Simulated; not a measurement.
# KF: thermal expansion from first principles

Carobbiite (KF, space group Fm3̄m, No. 225), with a = 5.162 Å. Computed with LDA phonons in the quasi-harmonic approximation.

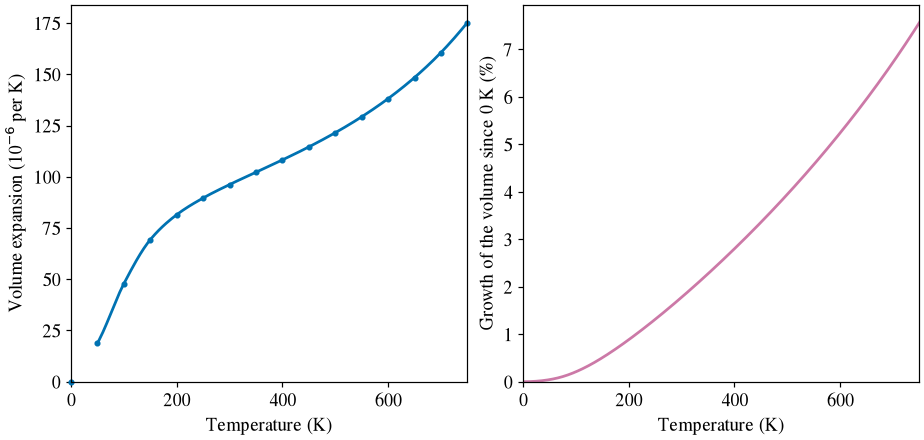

At 300 K the volume grows by 96.2 × 10⁻⁶ per kelvin, which is 32.1 × 10⁻⁶ for a length. From 0 to 750 K the volume grows by 7.57 % in all. These are quasi-harmonic values: phonons at several volumes, no other anharmonic effects.

Measured cost of this study's runs, whether or not they are used above (unnamed code, LDA, KF, 2 atoms), all on 4 threads of Arm Neoverse V1, shared host:

| run | k-mesh | cutoff | q-mesh | runs | wall time |
| --- | --- | --- | --- | --- | --- |
| SCF | 6×6×6 | 420 eV | – | 1 | 0.92 s |
| cell relaxation | 8×8×8 | 420 eV | – | 3 | 0.8 to 2.4 s each |
| DFPT phonons and thermal expansion | 8×8×8 | 487.2 eV | 2×2×2 | 1 | 1.8 min |
